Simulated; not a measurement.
# Ta (Fm-3m): relaxations under a series of pressures from a Python script

The task is relaxations under a series of pressures, for Ta (Fm-3m).

This is Ta in the fcc structure; at room conditions it is bcc.

Program: an electronic-structure code, driven from Python. Level of theory: DFT PBE, plane waves, PAW. These are calculated values, not measurements.

## (1) The system

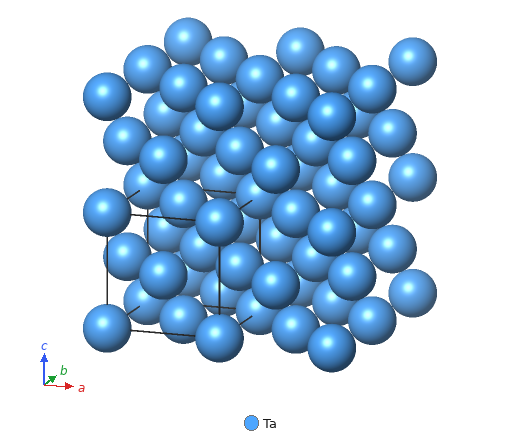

The structure that the script starts from, seen slightly off an axis (tantalum blue). 2×2×2 cells are drawn. The cell is the conventional one. Atoms on cell faces are repeated.

No structure file is read: the coordinates are typed or built in the script.

## (2) Script

ta_compress.py reads:

```python
'''Volume and enthalpy of Ta against pressure.'''

import dft as az
import numpy as np

def edges_and_angles(cell):
    cell = np.asarray(cell)
    a, b, c = np.linalg.norm(cell, axis=1)
    cosines = cell[1] @ cell[2] / (b * c), cell[0] @ cell[2] / (a * c), cell[0] @ cell[1] / (a * b)
    return (a, b, c, *np.degrees(np.arccos(cosines)))

lattice = az.Lattice.of(
    (0.0, 2.11, 2.11),
    (2.11, 0.0, 2.11),
    (2.11, 2.11, 0.0),
)
sites = [
    ('Ta', (0.0, 0.0, 0.0)),
]
xtal = az.Crystal(lattice=lattice)
for symbol, position in sites:
    xtal = xtal.atom(symbol, position)

model = (
    xtal.calculation()
    .functional('pbe')
    .pseudopotentials('paw')
    .kpoints(11, 11, 11)
    .occupations(az.OccupationsMethod.COLD, width=0.15)
)

# H = F + PV, with 1 GPa A^3 = 1/160.21766 eV
rows = []
for pressure in [-2, 0, 2, 5, 10]:
    done = model.relax(cell=True, pressure=pressure, force_tolerance=0.01).run(threads=1, backend='cpu')
    cell = done.lattice.cell_ang
    n_atoms = len(done.lattice.sites)
    volume = abs(np.linalg.det(cell)) / n_atoms
    enthalpy = done.report['free_energy_ev'] / n_atoms + pressure * volume / 160.21766
    rows.append((pressure, volume, enthalpy, *edges_and_angles(cell)))
    print(f'{pressure} GPa done: {volume:.4f} A^3/atom')

print(' P (GPa)  V (A^3/atom)  H (eV/atom)     a       b       c')
for row in rows:
    print('{:8.1f} {:12.4f} {:14.5f} {:7.4f} {:7.4f} {:7.4f}'.format(*row[:6]))
p, v = np.array([row[0] for row in rows], float), np.array([row[1] for row in rows])
print('mean bulk modulus between rows (GPa):', np.round(-np.diff(p) / np.diff(np.log(v)), 1))
```

## (3) The input behind the calls

The package turns the script's settings into the engine's input (first run):

```yaml
crystal:
  lattice:
    - [0.0, 2.11, 2.11]
    - [2.11, 0.0, 2.11]
    - [2.11, 2.11, 0.0]
  atoms:
    - { symbol: Ta, position: [0.0, 0.0, 0.0] }
kpoints:
  mp_grid:
    grid: [11, 11, 11]
hamiltonian:
  xc: pbe
  pseudopotentials:
    kind: paw
scf:
  occupations:
    method: cold
    width: 0.15
relax:
  f_tol: 0.01
  cell:
    p_target: -2.0
```

## (4) The run

Command:

```bash
$ python ta_compress.py
```

The program printed:

```text
DeckWarning: basis.ecutwfc = 420 eV, auto-derived from the records' recommended cutoffs: set by Ta (normal level)
-2 GPa done: 19.0655 A^3/atom
0 GPa done: 18.8646 A^3/atom
2 GPa done: 18.6733 A^3/atom
5 GPa done: 18.3967 A^3/atom
10 GPa done: 17.9770 A^3/atom
 P (GPa)  V (A^3/atom)  H (eV/atom)     a       b       c
    -2.0      19.0655    -9932.24158  2.9986  2.9986  2.9986
     0.0      18.8646    -9932.00484  2.9880  2.9880  2.9880
     2.0      18.6733    -9931.77059  2.9779  2.9779  2.9779
     5.0      18.3967    -9931.42359  2.9631  2.9631  2.9631
    10.0      17.9770    -9930.85615  2.9404  2.9404  2.9404
mean bulk modulus between rows (GPa): [188.8 196.3 201.  216.7]
```

(Warnings from the package without file and line.)

It took 17 s on 1 thread of Arm Neoverse V1, shared host; peak memory 0.36 GiB.

## (5) What each run gave

The 5 runs, in the order started:

```tsv
run	pressure asked (GPa)	energy from run 2 (meV/atom)	final volume (Å³/atom)	pressure (GPa)	SCF cycles in all	CPU time (s)
1	-2	1.26	19.07	-1.99	21	3.4
2	0	0.00	18.86	-0.01	18	2.7
3	2	1.15	18.67	1.97	18	2.7
4	5	7.14	18.40	5.00	21	3.4
5	10	26.66	17.98	9.98	25	4
```

Energies are free energies F = E - TS of the smeared occupations. 

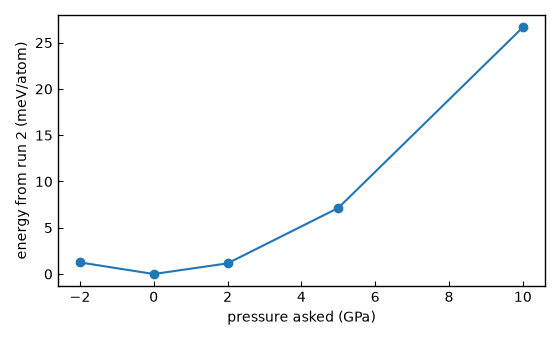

Energy against pressure asked; lines join the points.

## (6) The relaxation of run 1, step by step

Step by step:

```csv
step,E - E(step 1) (eV/cell),largest force component (eV/Å),pressure (GPa),volume (Å³)
1,0.0000,0.0000,0.78,18.79
2,0.0271,0.0000,-8.69,19.82
3,0.0014,0.0000,-2.13,19.08
4,0.0012,0.0000,-2.00,19.07
5,0.0011,0.0000,-1.99,19.07
```

Step 1 is the start. Step 5 repeats the geometry before it on a plane-wave basis chosen anew for that cell, so its energy need not be comparable with the rows above. Step 2 was tried and not accepted.

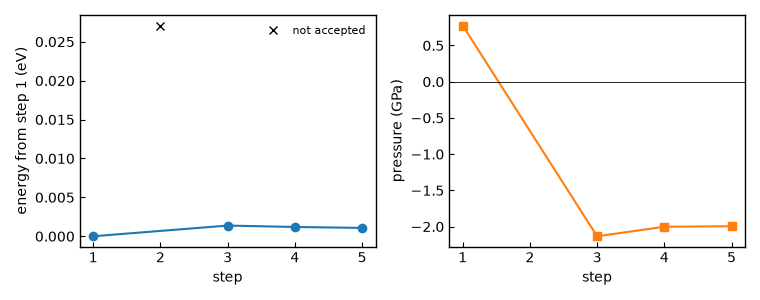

Energy and pressure along the relaxation.

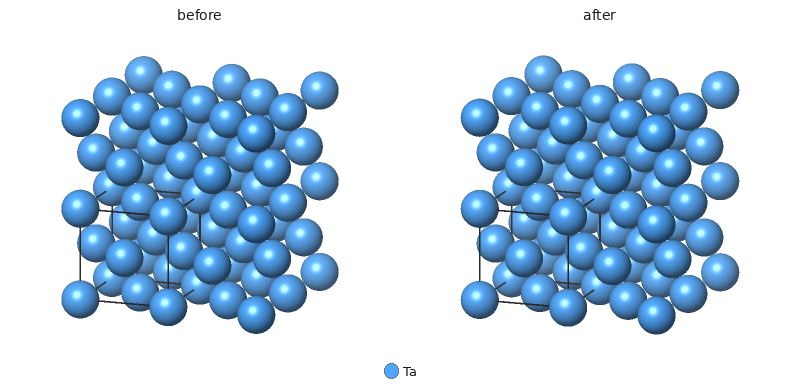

Before and after, at one scale. The change is too small to see at this scale.

Lengths and angles in the start's conventional setting:

«Before» is this run's own start.

|  | before | after | change |
| --- | --- | --- | --- |
| a (Å) | 4.220 | 4.241 | +0.5 % |
| b (Å) | 4.220 | 4.241 | +0.5 % |
| c (Å) | 4.220 | 4.241 | +0.5 % |
| volume (Å³/atom) | 18.79 | 19.07 | +1.5 % |
| shortest distance (Å) | 2.984 | 2.999 | +0.5 % |
| space group (0.01 Å) | Fm-3m | Fm-3m | same |

Forces and stress were held to the start's 48 operations: a distortion of lower symmetry was not tested.

Under a set pressure the enthalpy E + pV is minimised, so E itself may rise.

## (7) Path of the relaxation of run 5

Relaxation path:

| step | E - E(step 1) (eV/cell) | largest force component (eV/Å) | pressure (GPa) | volume (Å³) |
| --- | --- | --- | --- | --- |
| 1 | 0.0000 | 0.0000 | 0.78 | 18.79 |
| 2 | 0.3002 | 0.0000 | 39.22 | 16.11 |
| 3 | 0.0209 | 0.0000 | 8.89 | 18.07 |
| 4 | 0.0265 | 0.0000 | 10.06 | 17.97 |
| 5 | 0.0262 | 0.0000 | 10.00 | 17.98 |
| 6 | 0.0265 | 0.0000 | 9.98 | 17.98 |

Step 1 is the start. Step 6 repeats the geometry before it on a plane-wave basis chosen anew for that cell, so its energy need not be comparable with the rows above. Step 2 was tried and not accepted.

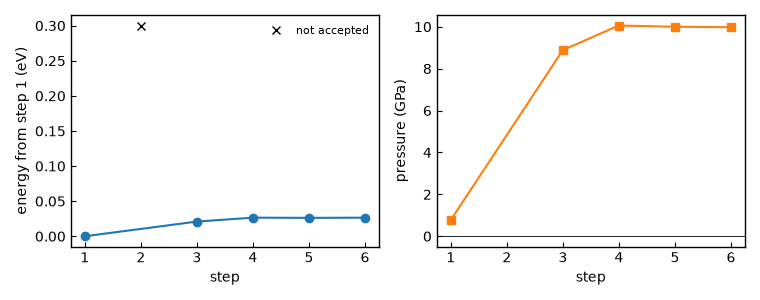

Energy and pressure along the relaxation.

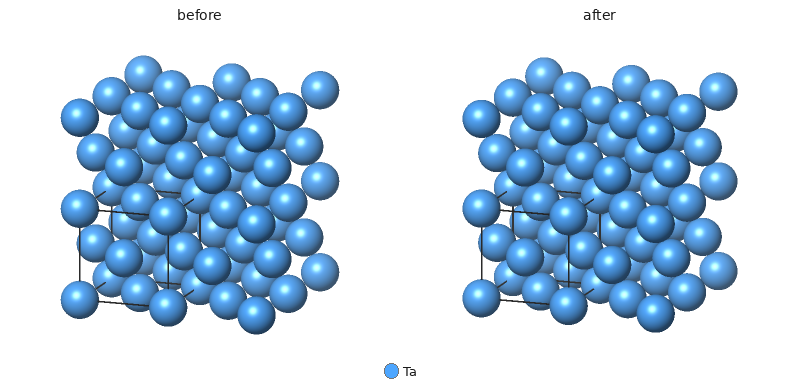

Before and after, at one scale. The change is too small to see at this scale.

Lengths and angles in the start's conventional setting:

«Before» is this run's own start.

|  | before | after | change |
| --- | --- | --- | --- |
| a (Å) | 4.220 | 4.158 | -1.5 % |
| b (Å) | 4.220 | 4.158 | -1.5 % |
| c (Å) | 4.220 | 4.158 | -1.5 % |
| volume (Å³/atom) | 18.79 | 17.98 | -4.3 % |
| shortest distance (Å) | 2.984 | 2.940 | -1.5 % |
| space group (0.01 Å) | Fm-3m | Fm-3m | same |

Forces and stress were held to the start's 48 operations: a distortion of lower symmetry was not tested.

Under a set pressure the enthalpy E + pV is minimised, so E itself may rise.

## (8) Outcome

```
                                   quantity               value
bulk modulus between neighbouring pressures  188.8 to 216.7 GPa
                              runs compared                   5
                            range of energy      26.66 meV/atom
```

The crystal stiffens as it is compressed. The volume falls from 19.07 Å³ an atom at -2 GPa to 17.98 at 10 GPa, by 5.7 %. Between -2 and 0 GPa, -V dP/dV is about 189 GPa, a mean over that step. In run 1, the volume grew by 1.5 % over 2 moves under the -2 GPa asked, and the space group stayed Fm-3m. In run 5, over 3 moves the cell shrank by 4.3 % in volume under the 10 GPa asked, and the space group stayed Fm-3m. Spin is left out of this run. At a fixed pressure a relaxation lowers the enthalpy F + PV, while F alone can rise. The mesh is modest for a metal, so energies can be off by several to tens of meV an atom and pressures by half a GPa or more; differences at equal mesh fare better. Spin-orbit coupling, which matters for elements this heavy, is left out. This isn't the structure that Ta takes at ambient conditions. Symmetry holds the cell in this phase, so another phase that may be stable under pressure is not reached.
